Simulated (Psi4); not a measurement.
**C3H2N2 (malononitrile) at HSE06/cc-pVDZ**

What is the energy change on altering one bond length of C3H2N2 (malononitrile) at HSE06/cc-pVDZ? 

Program for the calculation: Psi4 1.11.

**Measured values to compare with.**

NIST CCCBDB quotes, for the gas: dipole moment 3.73 D.

The runs below are set against these values where they give the same quantity.

**1. The molecule**

The species is C3H2N2 (7 atoms), meant as a singlet with charge 0. As SMILES, `N#CCC#N`. The coordinates come from a PBE0-D4/def2-TZVP relaxation.

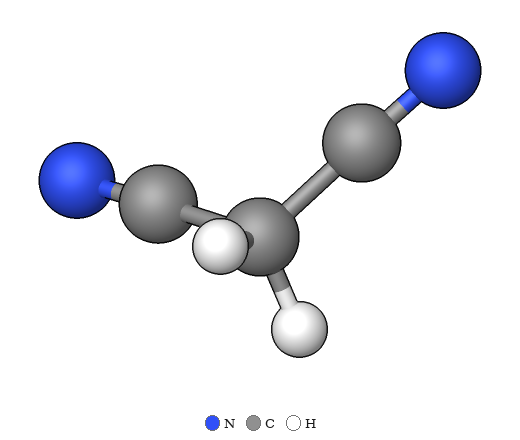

Viewed from a chosen angle; nitrogen blue, carbon grey, hydrogen white.

**2. Energy and forces at HSE06/cc-pVDZ**

File c3h2n2.json:

```json
{
 "schema_name": "qcschema_input",
 "schema_version": 1,
 "molecule": {
  "schema_name": "qcschema_molecule",
  "schema_version": 2,
  "symbols": ["N", "C", "C", "C", "N", "H", "H"],
  "geometry": [-1.1067181, -4.19808328, 1.24325082, -0.73916637, -2.08916782, 0.89871595, -0.30725057, 0.60433441, 0.51479919, 1.2247504, 1.13387347, -1.71263989, 2.42699416, 1.60107046, -3.45553429, 0.6313386, 1.38488579, 2.18406987, -2.12996701, 1.56308696, 0.32730056],
  "molecular_charge": 0,
  "molecular_multiplicity": 1,
  "fix_symmetry": "c1",
  "fix_com": true,
  "fix_orientation": true
 },
 "driver": "gradient",
 "model": {
  "method": "hse06",
  "basis": "cc-pVDZ"
 },
 "keywords": {
  "puream": true,
  "e_convergence": 1e-09,
  "d_convergence": 1e-08,
  "scf_type": "pk",
  "dft_radial_points": 99,
  "dft_spherical_points": 590
 }
}
```

Launch:

```bash
$ psi4 --qcschema c3h2n2.json -n 1 --memory 2200MB
```

stdout (excerpt; [...] marks lines left out):

```text
[...]
  Running in c1 symmetry.
[...]
  Nuclear repulsion =  125.494772572845463
[...]
  Multiplicity = 1
[...]
  Nalpha       = 17
  Nbeta        = 17
[...]
    Number of basis functions: 80
[...]
   @RKS iter   1:  -224.52343124598960   -5.32747e-01   8.30134e-03 DIIS/ADIIS
[...]
   @RKS iter  12:  -224.74618937910256    9.68328e-11   4.29486e-10 DIIS
[...]
    Orbital Energies [Eh]
    ---------------------
    Doubly Occupied:
       1A    -14.407863     2A    -14.407858     3A    -10.336127
       4A    -10.290356     5A    -10.290331     6A     -0.957658
       7A     -0.944824     8A     -0.849594     9A     -0.600925
      10A     -0.549987    11A     -0.522671    12A     -0.392342
      13A     -0.387327    14A     -0.371096    15A     -0.366161
      16A     -0.357265    17A     -0.348579
[...]
  @RKS Final Energy:  -224.74618937910256
   => Energetics <=
    Nuclear Repulsion Energy =            125.4947725728454628
    One-Electron Energy =                -550.6485894577526778
    Two-Electron Energy =                 224.0639358465078317
    DFT Exchange-Correlation Energy =     -23.6563083407031840
    Empirical Dispersion Energy =           0.0000000000000000
    VV10 Nonlocal Energy =                  0.0000000000000000
    Total Energy =                       -224.7461893791025602
[...]
 Multipole Moments:
 ------------------------------------------------------------------------------------
     Multipole            Electronic (a.u.)      Nuclear  (a.u.)        Total (a.u.)
 ------------------------------------------------------------------------------------
 L = 1.  Multiply by 2.5417464519 to convert [e a0] to [Debye]
 Dipole X            :         -9.3322369            8.8133048           -0.5189322
 Dipole Y            :         18.3576234          -17.3368766            1.0207468
 Dipole Z            :         15.6388935          -14.7693624            0.8695312
 Magnitude           :                                                    1.4378105
[...]
  -Total Gradient:
     Atom            X                  Y                   Z
    ------   -----------------  -----------------  -----------------
       1        0.004558209911     0.026511624409    -0.004234161899
       2       -0.003832045767    -0.023286099118     0.003462152626
       3       -0.001210446429     0.002375257704     0.002027641911
       4        0.013249321969     0.004753939169    -0.019247995154
       5       -0.015102781188    -0.005759933945     0.021907374807
       6       -0.002186678985    -0.002073979862    -0.004205133447
       7        0.004516880217    -0.002505975638     0.000302742546
[...]
```

The result, in JSON:

```text
{
 "driver": "gradient",
 "model": {
  "method": "hse06",
  "basis": "cc-pVDZ"
 },
 "success": true,
 "return_result": [0.004558209910890121, 0.026511624408570245, -0.004234161898854283, -0.0038320457674001357, -0.023286099118319914, 0.003462152626253462, -0.0012104464289417905, 0.002375257703906758, 0.0020276419114682344, 0.013249321969002081, 0.004753939169305332, -0.019247995154097697, -0.015102781187598113, -0.005759933944834483, 0.021907374806808155, -0.002186678984899368, -0.002073979862262612, -0.004205133447308412, 0.004516880217475844, -0.0025059756378177644, 0.00030274254613914253],
 "properties": {
  "calcinfo_nbasis": 80,
  "calcinfo_nmo": 80,
  "calcinfo_nalpha": 17,
  "calcinfo_nbeta": 17,
  "calcinfo_natom": 7,
  "nuclear_repulsion_energy": 125.49477257284546,
  "return_energy": -224.74618937910256,
  "return_gradient": [0.004558209910890121, 0.026511624408570245, -0.004234161898854283, -0.0038320457674001357, -0.023286099118319914, 0.003462152626253462, -0.0012104464289417905, 0.002375257703906758, 0.0020276419114682344, 0.013249321969002081, 0.004753939169305332, -0.019247995154097697, -0.015102781187598113, -0.005759933944834483, 0.021907374806808155, -0.002186678984899368, -0.002073979862262612, -0.004205133447308412, 0.004516880217475844, -0.0025059756378177644, 0.00030274254613914253],
  "scf_one_electron_energy": -550.6485894577527,
  "scf_two_electron_energy": 224.06393584650783,
  "scf_xc_energy": -23.656308340703184,
  "scf_dipole_moment": [-0.5189321607877613, 1.0207468155178887, 0.8695311569223954],
  "scf_total_energy": -224.74618937910256,
  "scf_total_gradient": [0.004558209910890121, 0.026511624408570245, -0.004234161898854283, -0.0038320457674001357, -0.023286099118319914, 0.003462152626253462, -0.0012104464289417905, 0.002375257703906758, 0.0020276419114682344, 0.013249321969002081, 0.004753939169305332, -0.019247995154097697, -0.015102781187598113, -0.005759933944834483, 0.021907374806808155, -0.002186678984899368, -0.002073979862262612, -0.004205133447308412, 0.004516880217475844, -0.0025059756378177644, 0.00030274254613914253],
  "scf_iterations": 12
 }
}
```

Run time: 67 s. Hardware: 1 thread of Intel Xeon Platinum 8259CL at 2.50GHz (Skylake/Cascade Lake), shared host; peak memory 1.2 GiB.

**3. The distorted shape: the energy at HSE06/cc-pVDZ**

File c3h2n2.in:

```
memory 2.2 GB

molecule {
  0 1
  N     -1.87275449    -4.46286603     2.35702138
  C     -1.50520276    -2.35395058     2.01248651
  C     -1.07328696     0.33955166     1.62856975
  C      1.22475040     1.13387347    -1.71263989
  N      2.42699416     1.60107046    -3.45553429
  H     -0.13469779     1.12010304     3.29784043
  H     -2.89600340     1.29830421     1.44107113
  units bohr
  symmetry c1
}

set reference rks
set puream true
set e_convergence 1e-09
set d_convergence 1e-08
set scf_type pk
set dft_radial_points 99
set dft_spherical_points 590

e_tot, wfn = energy("hse06/cc-pVDZ", return_wfn=True)
oeprop(wfn, "DIPOLE", "WIBERG_LOWDIN_INDICES", "QUADRUPOLE")
```

Launch:

```bash
$ psi4 -n 1 c3h2n2.in c3h2n2.out
```

c3h2n2.out (excerpt; [...] marks lines left out):

```text
[...]
  Running in c1 symmetry.
[...]
  Nuclear repulsion =  113.799789491373829
[...]
  Multiplicity = 1
[...]
  Nalpha       = 17
  Nbeta        = 17
[...]
    Number of basis functions: 80
[...]
   @RKS iter   1:  -224.39175514189159   -8.58725e-01   8.83399e-03 ADIIS/DIIS
[...]
   @RKS iter  13:  -224.63668840885697   -3.12639e-12   3.48799e-09 DIIS
[...]
    Orbital Energies [Eh]
    ---------------------
    Doubly Occupied:
       1A    -14.426612     2A    -14.396993     3A    -10.381397
       4A    -10.305500     5A    -10.294039     6A     -0.966340
       7A     -0.930846     8A     -0.819928     9A     -0.559653
      10A     -0.512585    11A     -0.474552    12A     -0.402902
      13A     -0.395084    14A     -0.371746    15A     -0.353958
      16A     -0.352949    17A     -0.350111
[...]
  @RKS Final Energy:  -224.63668840885697
   => Energetics <=
    Nuclear Repulsion Energy =            113.7997894913738293
    One-Electron Energy =                -527.3071064438211124
    Two-Electron Energy =                 212.3836171271007629
    DFT Exchange-Correlation Energy =     -23.5129885835104204
    Empirical Dispersion Energy =           0.0000000000000000
    VV10 Nonlocal Energy =                  0.0000000000000000
    Total Energy =                       -224.6366884088569691
[...]
 Multipole Moments:
 ------------------------------------------------------------------------------------
     Multipole            Electronic (a.u.)      Nuclear  (a.u.)        Total (a.u.)
 ------------------------------------------------------------------------------------
 L = 1.  Multiply by 2.5417464519 to convert [e a0] to [Debye]
 Dipole X            :          0.5534297           -1.3314856           -0.7780559
 Dipole Y            :         -1.1624330            1.9262887            0.7638556
 Dipole Z            :         -0.9345787            2.1648194            1.2302408
 Magnitude           :                                                    1.6438792
 L = 2.  Multiply by 1.3450342976 to convert [e a0^2] to [Debye ang]
 Quadrupole XX       :       -124.3065292          102.1892781          -22.1172511
 Quadrupole XY       :       -108.1425304          104.2256593           -3.9168711
[...]
```

It took 50 s on 1 thread of Intel Xeon Platinum 8259CL at 2.50GHz (Skylake/Cascade Lake), shared host; peak memory 1.1 GiB.

**4. Results**

Level: HSE06/cc-pVDZ.

```
                                                         quantity          value
                                        first shape: total energy  -224.74619 Eh
                                       first shape: dipole moment         3.65 D
                                         first shape: HOMO energy       -9.49 eV
                                         first shape: LUMO energy       -0.56 eV
                                       first shape: HOMO–LUMO gap        8.93 eV
                            first shape: largest force on an atom     1.400 eV/Å
                                    distorted shape: total energy  -224.63669 Eh
                                   distorted shape: dipole moment         4.18 D
                                     distorted shape: HOMO energy       -9.53 eV
                                     distorted shape: LUMO energy       -4.34 eV
                                   distorted shape: HOMO–LUMO gap        5.19 eV
energy change with the C3–C4 bond stretched from 1.458 to 2.187 Å       2.980 eV
```

With the C3–C4 bond stretched from 1.458 to 2.187 Å the energy rises by 2.98 eV (287 kJ/mol). The first shape isn't relaxed at this level, so the change isn't measured from a minimum. The largest force (first shape) is 1.40 eV/Å: the shape isn't a stationary point for this species at this level. The measured dipole moment is 3.73 D (NIST CCCBDB); the computed value is 0.08 D (2.0 %) too low.
